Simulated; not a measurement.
# AlP (triplet): one geometry, many settings at distance Al1–P2 = 2.640 Å

What do other methods and options give for AlP (triplet) at this geometry, and how long do they take?

Method: the settings change from run to run; program: unnamed code, Gaussian basis.

19 further runs of the same task are left out: 1 for a known fault of the program, 11 that didn't finish, 7 set aside as unsound or not needed.

## Step 1: What is computed

The geometry derives from a PBE0/def2-TZVP stationary point (not a proven minimum). One bond is set to the value named and the two fragments are kept rigid.

2 atoms, charge 0, spin multiplicity 3.

Atoms are counted from 1 here; the program's logs count them from 0.

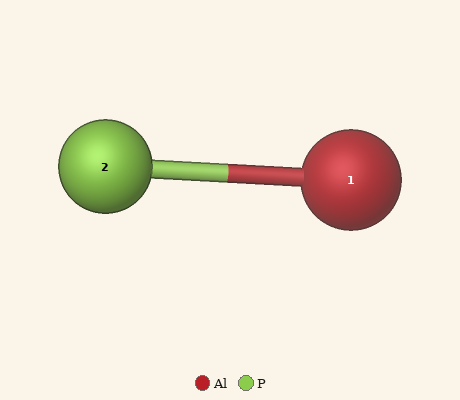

The geometry (aluminium red, phosphorus green); atoms are numbered from 1 in the order of the file.

Geometry (Å):

```
atom    x (Å)    y (Å)    z (Å)
 Al1  0.00000  0.00000  0.00000
  P2  0.00000  0.00000  2.64000
```

## Step 2: MP2 on UHF/6-31G

File in.yaml:

```yaml
crystal:
  periodic: [false, false, false]
  atoms:
    - {symbol: Al, position_ang: [0.000000, 0.000000, 0.000000]}
    - {symbol: P, position_ang: [0.000000, 0.000000, 2.640000]}
basis:
  gaussian: {orbitals: 6-31G}
magnetization: {spin_polarized: true, initial_magnetization: 2}
correlation: {method: mp2, electrons: all}
accuracy: high
output: {forces: true}
```

The run is started by

```
dft run in.yaml --threads 1 --pin off --events-out ev --progress --plain --max-ram 2393MiB
```

Output:

```text
Functional definition: HF
  name "HF"
  cite "Fock, Z. Phys. 61, 126 (1930) doi:10.1007/BF01340294"
  parent pbe
  exchange = exact_x
  correlation = 0
511 factors; integrals over basis functions are off by at most 2.8e-9 eV
mean field evaluation 1: about -15850.3427 eV, gradient 9.0e0 eV
mean field evaluation 2: about -15850.3454 eV, gradient 9.0e0 eV
mean field evaluation 4: about -15851.6360 eV, gradient 1.3e0 eV
mean field evaluation 8: about -15851.7154 eV, gradient 2.6e-1 eV
mean field evaluation 16: about -15851.7622 eV, gradient 2.4e-1 eV
mean field evaluation 32: about -15852.3413 eV, gradient 6.1e-2 eV
mean field evaluation 64: about -15850.3762 eV, gradient 6.6e-6 eV
mean field evaluation 96: about -15851.7955 eV, gradient 1.2e-7 eV
mean field evaluation 128: about -15851.6702 eV, gradient 1.1e0 eV
mean field evaluation 160: about -15852.3421 eV, gradient 1.2e-2 eV
mean field evaluation 192: about -15851.7960 eV, gradient 1.6e-1 eV
mean field evaluation 224: about -15851.7955 eV, gradient 1.8e-2 eV
mean field -15852.34232839 eV, -582.5628354647 hartree, gradient 2.2e-8 eV, S^2 2.040318; 14 other end points of the search recorded, 0 dependent functions left out
reference -15852.34232839 eV, -582.5628354647 hartree; 15, 13 occupied and 11, 13 virtual orbitals, 511 factors
second order -1.49693124 eV of doubles, -0.00000000 eV of singles
the calculation of the forces begins
Total energy: -15853.83925963 eV, -582.6178466731 hartree
Atom 0 at     0.000000     0.000000     0.000000 Å, force     0.000000     0.000000     0.382051 eV/Å
Atom 1 at     0.000000     0.000000     2.640000 Å, force    -0.000000     0.000000    -0.382051 eV/Å
Dipole moment:    -0.000000    -0.000000    -0.554002 e Å
```

Run time: 1.9 s. Hardware: 1 thread of Arm Neoverse V1, shared host.

From the report: ⟨S²⟩ of the determinant 2.040 (pure triplet: 2.00).

## Step 3: NEVPT2(4,3)/6-31G

File in.yaml:

```yaml
crystal:
  periodic: [false, false, false]
  atoms:
    - {symbol: Al, position_ang: [0.000000, 0.000000, 0.000000]}
    - {symbol: P, position_ang: [0.000000, 0.000000, 2.640000]}
basis:
  gaussian: {orbitals: 6-31G}
magnetization: {spin_polarized: false, initial_magnetization: 2}
correlation: {method: sc_nevpt2, electrons: all, active_space: {window: {electrons: 4, orbitals: 3}}}
accuracy: high
scf: {lower_state_search: off}
```

The command is unchanged.

Output:

```text
Functional definition: HF
  name "HF"
  cite "Fock, Z. Phys. 61, 126 (1930) doi:10.1007/BF01340294"
  parent pbe
  exchange = exact_x
  correlation = 0
these checks for a lower state are left out or cut short: stability, starts, cluster_reference, orbital_swaps, neighbouring_geometries, increment
511 factors; integrals over basis functions are off by at most 2.8e-9 eV
mean field evaluation 1: about -15850.3597 eV, gradient 9.7e0 eV
mean field evaluation 2: about -15850.3619 eV, gradient 9.8e0 eV
mean field evaluation 4: about -15851.4455 eV, gradient 1.2e0 eV
mean field evaluation 8: about -15851.5365 eV, gradient 1.3e-1 eV
mean field evaluation 16: about -15851.5374 eV, gradient 2.1e-8 eV
mean field -15851.53739833 eV, -582.5332548308 hartree, gradient 2.1e-8 eV, S^2 2.000000; 0 other end points of the search recorded, 0 dependent functions left out
reference -15851.53739833 eV, -582.5332548308 hartree; 15, 13 occupied and 11, 13 virtual orbitals, 511 factors
state -15852.27759103 eV, -582.5604564105 hartree
state -15852.27759103 eV, -582.5604564105 hartree; corrected -15853.74241685 eV, -582.6142877665 hartree
WARN: 1 active orbitals are nearly empty or full. The corrections depend on them more than the energy does, and are more stable in an active space without them
Total energy: -15853.74241685 eV, -582.6142877665 hartree
Checks for a lower state left out: stability, starts, cluster_reference, orbital_swaps, neighbouring_geometries, increment
```

Run time: 0.42 s. Hardware: 1 thread of Arm Neoverse V1, shared host.

From the report: 2 determinants; active occupations 2.00, 1.00, 1.00. The report marks this result as in doubt.

## Step 4: MRCISD+Q(4,3)/6-31G

File in.yaml:

```yaml
crystal:
  periodic: [false, false, false]
  atoms:
    - {symbol: Al, position_ang: [0.000000, 0.000000, 0.000000]}
    - {symbol: P, position_ang: [0.000000, 0.000000, 2.640000]}
basis:
  gaussian: {orbitals: 6-31G}
magnetization: {spin_polarized: false, initial_magnetization: 2}
correlation: {method: fic_mrcisd_q, electrons: outside_noble_gas, active_space: {window: {electrons: 4, orbitals: 3}, states: [{multiplicity: 3, weights: [1, 1, 1]}]}}
accuracy: high
```

Launched as before.

Output:

```text
Functional definition: HF
  name "HF"
  cite "Fock, Z. Phys. 61, 126 (1930) doi:10.1007/BF01340294"
  parent pbe
  exchange = exact_x
  correlation = 0
511 factors; integrals over basis functions are off by at most 2.8e-9 eV
mean field evaluation 1: about -15850.3597 eV, gradient 9.7e0 eV
mean field evaluation 2: about -15850.3619 eV, gradient 9.8e0 eV
mean field evaluation 4: about -15851.4455 eV, gradient 1.2e0 eV
mean field evaluation 8: about -15851.5365 eV, gradient 1.3e-1 eV
mean field evaluation 16: about -15851.5374 eV, gradient 2.1e-8 eV
mean field evaluation 32: about -15852.2776 eV, gradient 2.1e-8 eV
mean field evaluation 64: about -15851.5347 eV, gradient 1.8e-1 eV
mean field evaluation 96: about -15852.2786 eV, gradient 2.9e-1 eV
mean field -15852.27759103 eV, -582.5604564105 hartree, gradient 1.2e-8 eV, S^2 2.000000; 10 other end points of the search recorded, 0 dependent functions left out
reference -15852.27759103 eV, -582.5604564105 hartree; 15, 13 occupied and 11, 13 virtual orbitals, 511 factors
state -15852.18688756 eV, -582.5571231197 hartree
state -15851.47687539 eV, -582.5310306535 hartree
state -15851.47687539 eV, -582.5310306535 hartree
contracted CI cycle   1: correlation 0.00000000 eV, 0.0000000000 hartree, residual 7.29e0 eV
contracted CI cycle   2: correlation -1.78959872 eV, -0.0657665401 hartree, residual 1.63e0 eV
contracted CI cycle   3: correlation -1.92224564 eV, -0.0706412242 hartree, residual 6.07e-1 eV
contracted CI cycle   4: correlation -1.93857620 eV, -0.0712413615 hartree, residual 1.95e-1 eV
contracted CI cycle   5: correlation -1.94020305 eV, -0.0713011470 hartree, residual 7.18e-2 eV
contracted CI cycle   6: correlation -1.94040998 eV, -0.0713087516 hartree, residual 2.41e-2 eV
contracted CI cycle   7: correlation -1.94043338 eV, -0.0713096114 hartree, residual 7.75e-3 eV
contracted CI cycle   8: correlation -1.94043561 eV, -0.0713096933 hartree, residual 2.48e-3 eV
contracted CI cycle   9: correlation -1.94043588 eV, -0.0713097034 hartree, residual 9.01e-4 eV
contracted CI cycle  10: correlation -1.94043592 eV, -0.0713097048 hartree, residual 3.53e-4 eV
contracted CI cycle  11: correlation -1.94043592 eV, -0.0713097050 hartree, residual 1.26e-4 eV
contracted CI cycle  12: correlation -1.94043593 eV, -0.0713097050 hartree, residual 3.66e-5 eV
contracted CI cycle  13: correlation -1.94043593 eV, -0.0713097050 hartree, residual 1.01e-5 eV
contracted CI cycle  14: correlation -1.94043593 eV, -0.0713097050 hartree, residual 3.82e-6 eV
contracted CI cycle  15: correlation -1.94043593 eV, -0.0713097050 hartree, residual 1.38e-6 eV
state -15852.18688756 eV, -582.5571231197 hartree; corrected -15854.30985999 eV, -582.6351409173 hartree
contracted CI cycle   1: correlation 0.00000000 eV, 0.0000000000 hartree, residual 7.39e0 eV
contracted CI cycle   2: correlation -1.94795038 eV, -0.0715858561 hartree, residual 1.89e0 eV
contracted CI cycle   3: correlation -2.14258794 eV, -0.0787386545 hartree, residual 8.65e-1 eV
contracted CI cycle   4: correlation -2.18920395 eV, -0.0804517613 hartree, residual 4.13e-1 eV
contracted CI cycle   5: correlation -2.20005951 eV, -0.0808506956 hartree, residual 1.82e-1 eV
contracted CI cycle   6: correlation -2.20156647 eV, -0.0809060757 hartree, residual 5.96e-2 eV
contracted CI cycle   7: correlation -2.20173199 eV, -0.0809121583 hartree, residual 1.85e-2 eV
contracted CI cycle   8: correlation -2.20175119 eV, -0.0809128640 hartree, residual 7.61e-3 eV
contracted CI cycle   9: correlation -2.20175453 eV, -0.0809129865 hartree, residual 3.04e-3 eV
contracted CI cycle  10: correlation -2.20175494 eV, -0.0809130016 hartree, residual 9.94e-4 eV
contracted CI cycle  11: correlation -2.20175498 eV, -0.0809130031 hartree, residual 3.21e-4 eV
contracted CI cycle  12: correlation -2.20175498 eV, -0.0809130032 hartree, residual 1.14e-4 eV
contracted CI cycle  13: correlation -2.20175498 eV, -0.0809130032 hartree, residual 4.81e-5 eV
contracted CI cycle  14: correlation -2.20175498 eV, -0.0809130032 hartree, residual 2.00e-5 eV
contracted CI cycle  15: correlation -2.20175498 eV, -0.0809130032 hartree, residual 8.70e-6 eV
contracted CI cycle  16: correlation -2.20175498 eV, -0.0809130032 hartree, residual 2.72e-6 eV
contracted CI cycle  17: correlation -2.20175498 eV, -0.0809130032 hartree, residual 8.84e-7 eV
contracted CI cycle  18: correlation -2.20175498 eV, -0.0809130032 hartree, residual 2.87e-7 eV
contracted CI cycle   1: correlation 0.00000000 eV, 0.0000000000 hartree, residual 7.39e0 eV
contracted CI cycle   2: correlation -1.94795038 eV, -0.0715858561 hartree, residual 1.89e0 eV
contracted CI cycle   3: correlation -2.14258794 eV, -0.0787386545 hartree, residual 8.65e-1 eV
contracted CI cycle   4: correlation -2.18920395 eV, -0.0804517613 hartree, residual 4.13e-1 eV
contracted CI cycle   5: correlation -2.20005951 eV, -0.0808506956 hartree, residual 1.82e-1 eV
contracted CI cycle   6: correlation -2.20156647 eV, -0.0809060757 hartree, residual 5.96e-2 eV
contracted CI cycle   7: correlation -2.20173199 eV, -0.0809121583 hartree, residual 1.85e-2 eV
contracted CI cycle   8: correlation -2.20175119 eV, -0.0809128640 hartree, residual 7.61e-3 eV
contracted CI cycle   9: correlation -2.20175453 eV, -0.0809129865 hartree, residual 3.04e-3 eV
contracted CI cycle  10: correlation -2.20175494 eV, -0.0809130016 hartree, residual 9.94e-4 eV
contracted CI cycle  11: correlation -2.20175498 eV, -0.0809130031 hartree, residual 3.21e-4 eV
contracted CI cycle  12: correlation -2.20175498 eV, -0.0809130032 hartree, residual 1.14e-4 eV
contracted CI cycle  13: correlation -2.20175498 eV, -0.0809130032 hartree, residual 4.81e-5 eV
contracted CI cycle  14: correlation -2.20175498 eV, -0.0809130032 hartree, residual 2.00e-5 eV
contracted CI cycle  15: correlation -2.20175498 eV, -0.0809130032 hartree, residual 8.70e-6 eV
contracted CI cycle  16: correlation -2.20175498 eV, -0.0809130032 hartree, residual 2.72e-6 eV
contracted CI cycle  17: correlation -2.20175498 eV, -0.0809130032 hartree, residual 8.84e-7 eV
contracted CI cycle  18: correlation -2.20175498 eV, -0.0809130032 hartree, residual 2.87e-7 eV
state -15851.47687539 eV, -582.5310306535 hartree; corrected -15854.07172966 eV, -582.6263897892 hartree
state -15851.47687539 eV, -582.5310306535 hartree; corrected -15854.07172966 eV, -582.6263897892 hartree
Total energy: -15854.15110644 eV, -582.6293068319 hartree
```

It took 1.3 s on 1 thread of Arm Neoverse V1, shared host.

From the report: 2 determinants; active occupations (of the averaged states) 1.33, 1.33, 1.33.

## Step 5: MRCISD+Q(8,5)/6-31G

File in.yaml:

```yaml
crystal:
  periodic: [false, false, false]
  atoms:
    - {symbol: Al, position_ang: [0.000000, 0.000000, 0.000000]}
    - {symbol: P, position_ang: [0.000000, 0.000000, 2.640000]}
basis:
  gaussian: {orbitals: 6-31G}
magnetization: {spin_polarized: false, initial_magnetization: 2}
hamiltonian: {pseudopotentials: {relativity: none}}
correlation: {method: fic_mrcisd_q, electrons: outside_noble_gas, active_space: {window: {electrons: 8, orbitals: 5}}}
```

The command is unchanged.

Output:

```text
Functional definition: HF
  name "HF"
  cite "Fock, Z. Phys. 61, 126 (1930) doi:10.1007/BF01340294"
  parent pbe
  exchange = exact_x
  correlation = 0
278 factors; integrals over basis functions are off by at most 1.1e-4 eV
mean field evaluation 1: about -15850.3601 eV, gradient 9.8e0 eV
mean field evaluation 2: about -15850.3616 eV, gradient 9.8e0 eV
mean field evaluation 4: about -15851.4454 eV, gradient 1.2e0 eV
mean field evaluation 8: about -15851.5365 eV, gradient 1.3e-1 eV
mean field evaluation 16: about -15851.5970 eV, gradient 4.8e-1 eV
mean field evaluation 32: about -15847.0388 eV, gradient 2.5e-1 eV
mean field evaluation 64: about -15851.8689 eV, gradient 1.8e0 eV
mean field evaluation 96: about -15851.5373 eV, gradient 2.5e-3 eV
mean field -15852.27756693 eV, -582.5604555249 hartree, gradient 1.9e-6 eV, S^2 2.000000; 10 other end points of the search recorded, 0 dependent functions left out
reference -15852.27756693 eV, -582.5604555249 hartree; 15, 13 occupied and 11, 13 virtual orbitals, 278 factors
state -15852.27756693 eV, -582.5604555249 hartree
contracted CI cycle   1: correlation 0.00000000 eV, 0.0000000000 hartree, residual 7.07e0 eV
contracted CI cycle   2: correlation -1.73799701 eV, -0.0638702121 hartree, residual 1.58e0 eV
contracted CI cycle   3: correlation -1.85961305 eV, -0.0683395190 hartree, residual 5.71e-1 eV
contracted CI cycle   4: correlation -1.87351606 eV, -0.0688504454 hartree, residual 1.63e-1 eV
contracted CI cycle   5: correlation -1.87463943 eV, -0.0688917282 hartree, residual 4.76e-2 eV
contracted CI cycle   6: correlation -1.87474123 eV, -0.0688954695 hartree, residual 1.48e-2 eV
contracted CI cycle   7: correlation -1.87475205 eV, -0.0688958672 hartree, residual 5.62e-3 eV
contracted CI cycle   8: correlation -1.87475338 eV, -0.0688959160 hartree, residual 1.76e-3 eV
contracted CI cycle   9: correlation -1.87475351 eV, -0.0688959206 hartree, residual 4.91e-4 eV
state -15852.27756693 eV, -582.5604555249 hartree; corrected -15854.33155585 eV, -582.6359382256 hartree
Total energy: -15854.33155585 eV, -582.6359382256 hartree
```

Wall time 0.82 s (1 thread of Arm Neoverse V1, shared host).

From the report: 2 determinants; active occupations 2.00, 2.00, 2.00, 1.00, 1.00.

## Step 6: MRCISD+Q(relaxed)(4,7)/6-31G

File in.yaml:

```yaml
crystal:
  periodic: [false, false, false]
  atoms:
    - {symbol: Al, position_ang: [0.000000, 0.000000, 0.000000]}
    - {symbol: P, position_ang: [0.000000, 0.000000, 2.640000]}
basis:
  gaussian: {orbitals: 6-31G}
magnetization: {spin_polarized: false, initial_magnetization: 2}
correlation: {method: fic_mrcisd_q_relaxed, electrons: outside_noble_gas, active_space: {window: {electrons: 4, orbitals: 7}}}
```

Launched as before.

Output:

```text
Functional definition: HF
  name "HF"
  cite "Fock, Z. Phys. 61, 126 (1930) doi:10.1007/BF01340294"
  parent pbe
  exchange = exact_x
  correlation = 0
278 factors; integrals over basis functions are off by at most 1.1e-4 eV
mean field evaluation 1: about -15850.3601 eV, gradient 9.8e0 eV
mean field evaluation 2: about -15850.3616 eV, gradient 9.8e0 eV
mean field evaluation 4: about -15851.4454 eV, gradient 1.2e0 eV
mean field evaluation 8: about -15851.5365 eV, gradient 1.3e-1 eV
mean field evaluation 16: about -15851.5970 eV, gradient 4.8e-1 eV
mean field evaluation 32: about -15847.0388 eV, gradient 2.5e-1 eV
mean field evaluation 64: about -15851.8689 eV, gradient 1.8e0 eV
mean field evaluation 96: about -15851.5373 eV, gradient 2.5e-3 eV
mean field -15852.27756693 eV, -582.5604555249 hartree, gradient 1.9e-6 eV, S^2 2.000000; 10 other end points of the search recorded, 0 dependent functions left out
reference -15852.27756693 eV, -582.5604555249 hartree; 15, 13 occupied and 11, 13 virtual orbitals, 278 factors
state -15853.06173491 eV, -582.5892731666 hartree
contracted CI cycle   1: correlation 0.00000000 eV, 0.0000000000 hartree, residual 6.07e0 eV
contracted CI cycle   2: correlation -1.08179812 eV, -0.0397553475 hartree, residual 1.31e0 eV
contracted CI cycle   3: correlation -1.16115714 eV, -0.0426717377 hartree, residual 6.56e-1 eV
contracted CI cycle   4: correlation -1.17912597 eV, -0.0433320802 hartree, residual 3.14e-1 eV
contracted CI cycle   5: correlation -1.18310613 eV, -0.0434783485 hartree, residual 1.29e-1 eV
contracted CI cycle   6: correlation -1.18374992 eV, -0.0435020074 hartree, residual 5.14e-2 eV
contracted CI cycle   7: correlation -1.18386514 eV, -0.0435062415 hartree, residual 2.19e-2 eV
contracted CI cycle   8: correlation -1.18389159 eV, -0.0435072134 hartree, residual 1.15e-2 eV
contracted CI cycle   9: correlation -1.18389816 eV, -0.0435074547 hartree, residual 5.71e-3 eV
contracted CI cycle  10: correlation -1.18389992 eV, -0.0435075197 hartree, residual 3.02e-3 eV
contracted CI cycle  11: correlation -1.18390041 eV, -0.0435075376 hartree, residual 1.45e-3 eV
contracted CI cycle  12: correlation -1.18390051 eV, -0.0435075414 hartree, residual 7.26e-4 eV
state -15853.06173491 eV, -582.5892731666 hartree; corrected -15854.30643439 eV, -582.6350150289 hartree
state -15852.91653823 eV, -582.5839372871 hartree
contracted CI cycle   1: correlation 0.00000000 eV, 0.0000000000 hartree, residual 5.80e0 eV
contracted CI cycle   2: correlation -1.14874201 eV, -0.0422154902 hartree, residual 1.95e0 eV
contracted CI cycle   3: correlation -1.29795524 eV, -0.0476989751 hartree, residual 8.83e-1 eV
contracted CI cycle   4: correlation -1.32702311 eV, -0.0487671999 hartree, residual 4.72e-1 eV
contracted CI cycle   5: correlation -1.33474898 eV, -0.0490511201 hartree, residual 2.16e-1 eV
contracted CI cycle   6: correlation -1.33630990 eV, -0.0491084829 hartree, residual 9.33e-2 eV
contracted CI cycle   7: correlation -1.33665564 eV, -0.0491211889 hartree, residual 4.73e-2 eV
contracted CI cycle   8: correlation -1.33675746 eV, -0.0491249307 hartree, residual 2.50e-2 eV
contracted CI cycle   9: correlation -1.33678156 eV, -0.0491258163 hartree, residual 1.05e-2 eV
contracted CI cycle  10: correlation -1.33678530 eV, -0.0491259536 hartree, residual 4.13e-3 eV
contracted CI cycle  11: correlation -1.33678588 eV, -0.0491259749 hartree, residual 1.62e-3 eV
contracted CI cycle  12: correlation -1.33678598 eV, -0.0491259785 hartree, residual 8.18e-4 eV
state -15852.91653823 eV, -582.5839372871 hartree; corrected -15854.34449081 eV, -582.6364135768 hartree
state -15852.91653823 eV, -582.5839372871 hartree; corrected -15854.34449081 eV, -582.6364135768 hartree
the orbitals are reached from a further start. From the first start the search ends at -15853.06170675 eV, -582.5892721318 hartree
WARN: the results are in doubt because another end's mean lies 0.145 eV lower, and its corrected mean 0.038 eV higher
Total energy: -15854.34449081 eV, -582.6364135768 hartree
In doubt: another end's mean lies 0.145 eV lower, and its corrected mean 0.038 eV higher
```

It took 3.5 s on 1 thread of Arm Neoverse V1, shared host.

From the report: 112 determinants; active occupations 1.95, 0.99, 0.99, 0.05, 0.01, 0.01, 0.00. Mind the lines of doubt at the end of the log.

(Continued in part 2 of 2.)
